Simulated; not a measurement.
GaGeTe

```xyz
18
Lattice="4.0497 0.0000 0.0000 -2.0248 3.5071 0.0000 0.0000 0.0000 34.9317" Properties=species:S:1:pos:R:3 pbc="T T T"
Ga    0.0000    0.0000    8.8119
Ga    2.0249    1.1690   20.4557
Ga    0.0000    2.3381   32.0998
Ga    2.0249    1.1690    2.8319
Ga    0.0000    2.3381   14.4761
Ga    0.0000    0.0000   26.1199
Ge    0.0000    0.0000   11.2438
Ge    2.0249    1.1690   22.8880
Ge    0.0000    2.3381   34.5318
Ge    2.0249    1.1690    0.4000
Ge    0.0000    2.3381   12.0438
Ge    0.0000    0.0000   23.6879
Te    0.0000    0.0000    4.0999
Te    2.0249    1.1690   15.7437
Te    0.0000    2.3381   27.3879
Te    2.0249    1.1690    7.5439
Te    0.0000    2.3381   19.1880
Te    0.0000    0.0000   30.8318
```

Space group R-3m; a structure from a database of computed crystals, not necessarily the ambient phase.

All numbers below come from DFT PBEsol, spin-orbit coupling, plane waves, PAW.

What will maps of the valence pseudo-density and electron localisation function show?

Answer. Ga–Ge (2.43 Å): ρ is about 0.48 e/Å³ halfway; the ELF peaks at about 0.75 between the atoms.

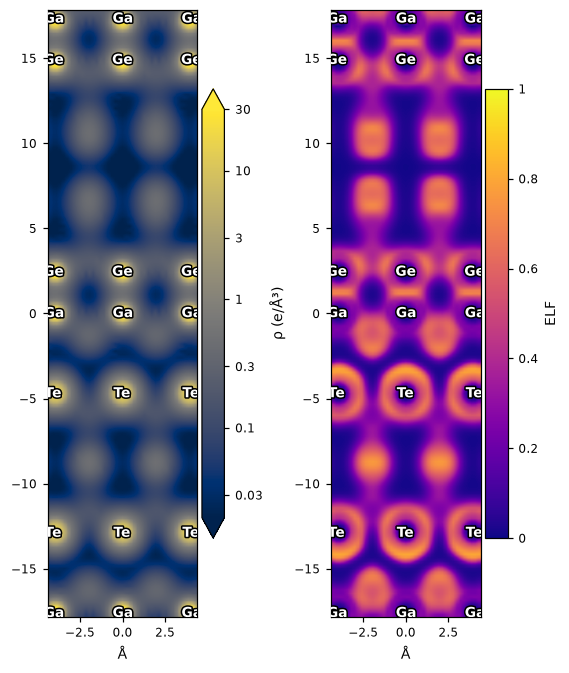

Computed valence pseudo-density and electron localisation function on the (100) plane of the conventional cell, in this order. 

A run of the PBEsol single point with spin-orbit coupling behind this (6 atoms in its input) took 12 min on 4 threads of Arm Neoverse N1, with a peak memory of 4.3 GiB. Launch command: `dft run input.yaml --threads 4 --pin off --max-ram 10240MiB --backend cpu --events-out ev --progress --plain --runs-dir out`. The host was shared with other jobs. The program was a development build.
